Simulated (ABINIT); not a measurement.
# Zone-centre vibrations of AlN

AlN (space group F4̄3m, No. 216); a = 4.333 Å. Zone-centre modes computed with LDA in ABINIT (a plane-wave cutoff of 980 eV and 6 × 6 × 6 k-points), at the computed lattice constants. Each line is drawn with a width of 6 cm⁻¹, chosen for the plot; the lines are those of transverse modes, and the longitudinal ones of polar modes lie higher.

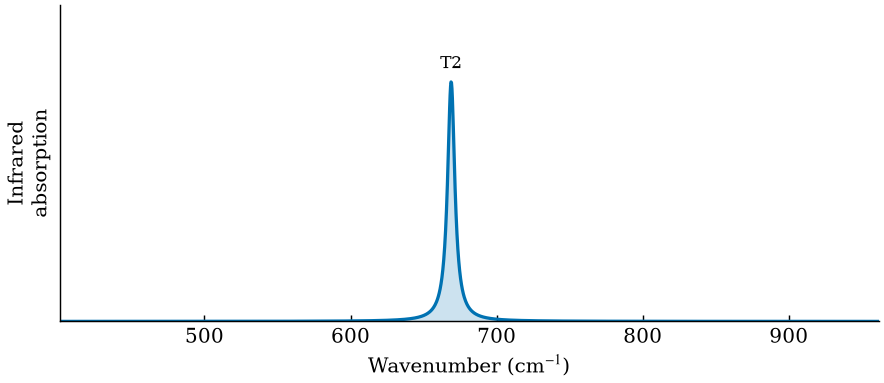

With two atoms in the primitive cell there are 3 optical modes. The two transverse ones lie at 668.9 cm⁻¹; the longitudinal one is lifted by its electric field. The vibrations raise the dielectric constant from 4.49 (electrons alone) to 8.24. By the Lyddane–Sachs–Teller relation the longitudinal partner of the single infrared mode then lies at 906 cm⁻¹.

AlN normally takes another structure (P6₃mc).

Wall times in the study that this comes from, which may hold more runs than are used here (ABINIT, LDA, AlN, 2 atoms, k-mesh 6×6×6, cutoff 36 Ha), on shared hosts:

| run | hardware | wall time |
| --- | --- | --- |
| single point | 4 MPI ranks of Intel Xeon 6975P-C (Granite Rapids) | 2.3 s |
| zone-centre linear response | 4 MPI ranks of Intel Xeon 6975P-C (Granite Rapids) | 56 s |
| zone-centre analysis | 1 thread of Intel Xeon 6975P-C (Granite Rapids) | 0.71 s |

Each time is that of one step. Some steps read the files of earlier runs, which need not all be listed here.
